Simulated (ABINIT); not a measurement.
**HoSb: geometry relaxation (part 1 of 3)**

The run: geometry relaxation of HoSb (2 atoms in the cell). Method and program: Kohn-Sham DFT of a periodic cell, PBEsol, JTH PAW PBE v2.0, spin-polarised (ABINIT 10.8.3).

The structure derives from an entry of the Crystallography Open Database.

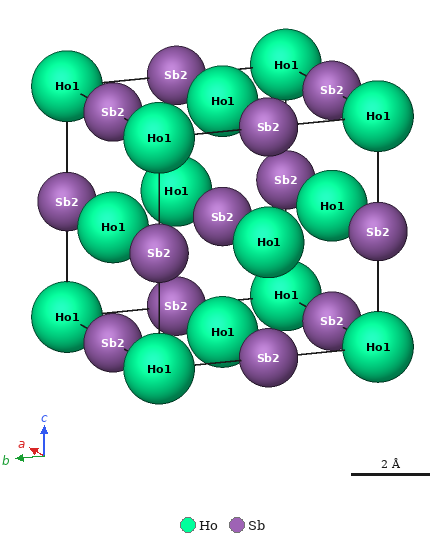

Fig. 1: The input geometry (spheres-only view of the cell 4 times as large as that of the calculation, set on its symmetry axes, seen at an oblique angle; atoms are numbered from 1 in the order of the input). An atom can appear more than once, as a periodic image.

### Input
```
# Pseudopotentials
pp_dirpath "./"
pseudos "Ho.GGA_PBE-JTH.xml, Sb.GGA_PBE-JTH.xml"

# Structure
acell 3*1.0
rprim
     0.0000000000     5.7920105720     5.7920105720
     5.7920105720     0.0000000000     5.7920105720
     5.7920105720     5.7920105720     0.0000000000
ntypat 2
znucl 67 51
natom 2
typat 1 2
chkprim 0
chksymtnons 0
tolsym 1.0e-6
xred
            0.0            0.0            0.0
            1/2            1/2            1/2

# Plane-wave basis
ecut 20.0
pawecutdg 40.0
pawxcdev 0
ecutsm 0.5

# k points
kptopt 1
ngkpt 6 6 6
nshiftk 1
shiftk 0.0 0.0 0.0

# Exchange and correlation
ixc -116133

# Bands and occupations
nband 26
occopt 3
tsmear 0.00183747

# Spin
nsppol 2
spinat
     0.0000000000     0.0000000000     4.0000000000
     0.0000000000     0.0000000000     0.0000000000

# SCF cycle
nstep 80
tolvrs 1.0e-10

# Output
iomode 3
prteig 0
prtebands 0
prtwf 0
prtden 0

# Relaxation
ionmov 2
optcell 2
ntime 50
tolmxf 2.0e-5
dilatmx 1.08
```

Machine: 1 thread of Intel Xeon (Granite Rapids), 128 GiB of memory available, shared host.

Command:
```bash
abinit run.abi > log 2>&1
```

### Log
```
.Version 10.8.3 of ABINIT
 Symmetries : space group Fm -3 m (#225); Bravais cF (face-center cubic)
================================================================================
 Values of the parameters that define the memory need of the present run
     intxc =       0    ionmov =       2      iscf =      17    lmnmax =      32
     lnmax =       8     mgfft =      36  mpssoang =       4    mqgrid =    3001
     natom =       2  nloc_mem =       2    nspden =       2   nspinor =       1
    nsppol =       2      nsym =      48    n1xccc =       1    ntypat =       2
    occopt =       3   xclevel =       2
       mpw =        2121          nfft =       46656          nkpt =          16
 PAW method is used; the additional fine FFT grid is defined by:
   mgfftf=        54    nfftf =    157464
================================================================================
================================================================================

--------------------------------------------------------------------------------
------------- Echo of variables that govern the present computation ------------
--------------------------------------------------------------------------------
 -outvars: echo values of preprocessed input variables --------
            acell      1.0000000000E+00  1.0000000000E+00  1.0000000000E+00 Bohr
              amu      1.64930320E+02  1.21753000E+02
          chkprim           0
      chksymtnons           0
          dilatmx      1.08000000E+00
             ecut      2.00000000E+01 Hartree
           ecutsm      5.00000000E-01 Hartree
           ionmov           2
              ixc     -116133
         kptrlatt        6    0    0      0    6    0      0    0    6
          kptrlen      4.91468394E+01
            natom           2
            nband          26
            ngfft          36      36      36
          ngfftdg          54      54      54
             nkpt          16
           nspden           2
           nsppol           2
            nstep          80
             nsym          48
            ntime          50
           ntypat           2
           occopt           3
          optcell           2
        pawecutdg      4.00000000E+01 Hartree
         pawxcdev           0
           prtden           0
        prtebands           0
           prteig           0
            prtwf           0
            rprim      0.0000000000E+00  5.7920105720E+00  5.7920105720E+00
                       5.7920105720E+00  0.0000000000E+00  5.7920105720E+00
                       5.7920105720E+00  5.7920105720E+00  0.0000000000E+00
          spgroup         225
           spinat      0.0000000000E+00  0.0000000000E+00  4.0000000000E+00
                       0.0000000000E+00  0.0000000000E+00  0.0000000000E+00
           tolmxf      2.00000000E-05
           tolsym      1.00000000E-06
           tolvrs      1.00000000E-10
           tsmear      1.83747000E-03 Hartree
            typat      1  2
           useylm           1
           xangst      0.0000000000E+00  0.0000000000E+00  0.0000000000E+00
                       3.0649999979E+00  3.0649999979E+00  3.0649999979E+00
            xcart      0.0000000000E+00  0.0000000000E+00  0.0000000000E+00
                       5.7920105720E+00  5.7920105720E+00  5.7920105720E+00
             xred      0.0000000000E+00  0.0000000000E+00  0.0000000000E+00
                       5.0000000000E-01  5.0000000000E-01  5.0000000000E-01
            znucl       67.00000   51.00000

================================================================================

 chkinp: Checking input parameters for consistency.

================================================================================
== DATASET  1 ==================================================================

--- !DatasetInfo
iteration_state: {dtset: 1, }
dimensions: {natom: 2, nkpt: 16, mband: 26, nsppol: 2, nspinor: 1, nspden: 2, mpw: 2121, }
cutoff_energies: {ecut:  20.0, pawecutdg:  40.0, }
electrons: {nelect:   3.60000000E+01, charge:   0.00000000E+00, occopt:   3.00000000E+00, tsmear:   1.83747000E-03, }
meta: {optdriver: 0, ionmov: 2, optcell: 2, iscf: 17, paral_kgb: 0, }
...

 Real(R)+Recip(G) space primitive vectors, cartesian coordinates (Bohr,Bohr^-1):
 R(1)=  0.0000000  5.7920106  5.7920106  G(1)= -0.0863258  0.0863258  0.0863258
 R(2)=  5.7920106  0.0000000  5.7920106  G(2)=  0.0863258 -0.0863258  0.0863258
 R(3)=  5.7920106  5.7920106  0.0000000  G(3)=  0.0863258  0.0863258 -0.0863258
 Unit cell volume ucvol=  3.8861363E+02 bohr^3
 Angles (23,13,12)=  6.00000000E+01  6.00000000E+01  6.00000000E+01 degrees

 Coarse grid specifications (used for wave-functions):

 getcut: wavevector=  0.0000  0.0000  0.0000  ngfft=  36  36  36
         ecut(hartree)=     23.328   => boxcut(ratio)=   2.02141

 Fine grid specifications (used for densities):

 getcut: wavevector=  0.0000  0.0000  0.0000  ngfft=  54  54  54
         ecut(hartree)=     46.656   => boxcut(ratio)=   2.14476

--- Pseudopotential description ------------------------------------------------
- pspini: atom type   1  psp file is ./Ho.GGA_PBE-JTH.xml
 Pseudopotential format is: paw10
 basis_size (lnmax)=  8 (lmn_size= 32), orbitals=   0   0   1   1   2   2   3   3
 Spheres core radius: rc_sph= 2.50648956
 Shapefunction is SIN type: shapef(r)=[sin(pi*r/rshp)/(pi*r/rshp)]**2
 Radius for shape functions =  2.31396217
 Compensation charge density is not taken into account in XC energy/potential

- pspini: atom type   2  psp file is ./Sb.GGA_PBE-JTH.xml
 Pseudopotential format is: paw10
 basis_size (lnmax)=  6 (lmn_size= 18), orbitals=   0   0   1   1   2   2
 Spheres core radius: rc_sph= 2.40089151
 Shapefunction is BESSEL type: shapef(r,l)=aa(1,l)*jl(q(1,l)*r)+aa(2,l)*jl(q(2,l)*r)
 Radius for shape functions =  2.00542650
 Compensation charge density is not taken into account in XC energy/potential

   3.91590094E+03                                ecore*ucvol(ha*bohr**3)
--------------------------------------------------------------------------------

================================================================================

=== [ionmov= 2] Broyden-Fletcher-Goldfarb-Shanno method (forces)
================================================================================

--- Iteration: ( 1/50) Internal Cycle: (1/1)
--------------------------------------------------------------------------------

---SELF-CONSISTENT-FIELD CONVERGENCE--------------------------------------------

--- !BeginCycle
iteration_state: {dtset: 1, itime: 1, icycle: 1, }
solver: {iscf: 17, nstep: 80, nline: 4, wfoptalg: 10, }
tolerances: {tolvrs: 1.00E-10, }
...

     iter   Etot(hartree)      deltaE(h)  residm     nres2   difmagsph maxmagsph
 ETOT  1  -257.37529454202    -2.574E+02 1.324E+01 2.483E+03 2.560E-01 2.560E-01
 ETOT  2  -288.50095066338    -3.113E+01 4.425E+00 4.111E+03 2.747E-01 3.807E-01
 ETOT  3  -262.28156514804     2.622E+01 9.886E+00 2.060E+03 2.984E-01 6.791E-01
 ETOT  4  -260.37225148895     1.909E+00 1.365E-01 1.514E+03 4.764E-02 6.377E-01
 ETOT  5  -253.87576676817     6.496E+00 1.371E-01 4.465E+01 2.306E+00 2.944E+00
 ETOT  6  -255.14304572684    -1.267E+00 2.814E+00 4.662E+02 2.905E+00 3.831E-02
 ETOT  7  -255.42100733480    -2.780E-01 6.095E-02 4.984E+02 2.407E-02 3.640E-02
 ETOT  8  -255.29209997560     1.289E-01 3.585E-02 4.832E+02 5.937E-03 3.046E-02
 ETOT  9  -255.62735559674    -3.353E-01 1.487E-02 5.170E+02 1.395E-02 3.514E-02
 ETOT 10  -259.15158263635    -3.524E+00 1.234E+01 1.125E+03 4.455E+00 4.479E+00
[... 41 further cycles ...]
 ETOT 52  -254.00780919516    -1.128E-08 2.250E-08 1.642E-05 3.299E-04 3.704E+00
 ETOT 53  -254.00780919174     3.416E-09 7.047E-09 7.798E-06 2.237E-04 3.704E+00
 ETOT 54  -254.00780918758     4.168E-09 2.974E-08 5.489E-07 4.444E-04 3.705E+00
 ETOT 55  -254.00780919005    -2.472E-09 3.200E-09 1.641E-06 2.200E-04 3.705E+00
 ETOT 56  -254.00780918934     7.111E-10 7.877E-09 2.133E-07 2.748E-04 3.704E+00
 ETOT 57  -254.00780918934    -2.871E-12 4.630E-10 2.367E-08 6.365E-05 3.705E+00
 ETOT 58  -254.00780918945    -1.113E-10 1.538E-10 4.448E-09 2.633E-05 3.705E+00
 ETOT 59  -254.00780918948    -2.709E-11 1.428E-11 4.481E-09 3.032E-06 3.705E+00
 ETOT 60  -254.00780918947     3.553E-12 1.667E-12 8.447E-10 3.499E-06 3.705E+00
 ETOT 61  -254.00780918947     6.594E-12 2.321E-12 6.364E-12 5.349E-06 3.705E+00

 At SCF step   61       nres2   =  6.36E-12 < tolvrs=  1.00E-10 =>converged.

 Cartesian components of stress tensor (hartree/bohr^3)
  sigma(1 1)= -2.76237066E-05  sigma(3 2)=  0.00000000E+00
  sigma(2 2)= -2.76237066E-05  sigma(3 1)=  0.00000000E+00
  sigma(3 3)= -2.76237066E-05  sigma(2 1)=  0.00000000E+00

--- !ResultsGS
iteration_state: {dtset: 1, itime: 1, icycle: 1, }
comment   : Summary of ground state results
lattice_vectors:
- [  0.0000000,   5.7920106,   5.7920106, ]
- [  5.7920106,   0.0000000,   5.7920106, ]
- [  5.7920106,   5.7920106,   0.0000000, ]
lattice_lengths: [   8.19114,    8.19114,    8.19114, ]
lattice_angles: [ 60.000,  60.000,  60.000, ] # degrees, (23, 13, 12)
lattice_volume:   3.8861363E+02
convergence: {deltae:  6.594E-12, res2:  6.364E-12, residm:  2.321E-12, diffor: null, }
etotal    :  -2.54007809E+02
entropy   :   0.00000000E+00
fermie    :   1.73832982E-01
cartesian_stress_tensor: # hartree/bohr^3
- [ -2.76237066E-05,   0.00000000E+00,   0.00000000E+00, ]
- [  0.00000000E+00,  -2.76237066E-05,   0.00000000E+00, ]
- [  0.00000000E+00,   0.00000000E+00,  -2.76237066E-05, ]
pressure_GPa:   8.1272E-01
xred      :
- [  0.0000E+00,   0.0000E+00,   0.0000E+00, Ho]
- [  5.0000E-01,   5.0000E-01,   5.0000E-01, Sb]
cartesian_forces: # hartree/bohr
- [ -0.00000000E+00,  -0.00000000E+00,  -0.00000000E+00, ]
- [ -0.00000000E+00,  -0.00000000E+00,  -0.00000000E+00, ]
force_length_stats: {min:   0.00000000E+00, max:   0.00000000E+00, mean:   0.00000000E+00, }
...

 Integrated electronic and magnetization densities in atomic spheres:
 ------------------------------------------------------------------------------------------------------------
 Radius=ratsph(iatom), smearing ratsm=  0.0000. Diff(up-dn)=approximate z local magnetic moment.
    Atom    Radius    up_density   dn_density  Total(up+dn)  Diff(up-dn)
    1 Ho   2.50649    11.168985     7.464436     18.633421     3.704550
    2 Sb   2.40089     6.305564     6.312454     12.618018    -0.006889
 ------------------------------------------------------------------------------------------------------------
  Sum:                17.474550    13.776889     31.251439     3.697661
 Total magnetization (from the atomic spheres):                3.697661
 Total magnetization (exact up - dn):                          3.754019

---OUTPUT-----------------------------------------------------------------------
```
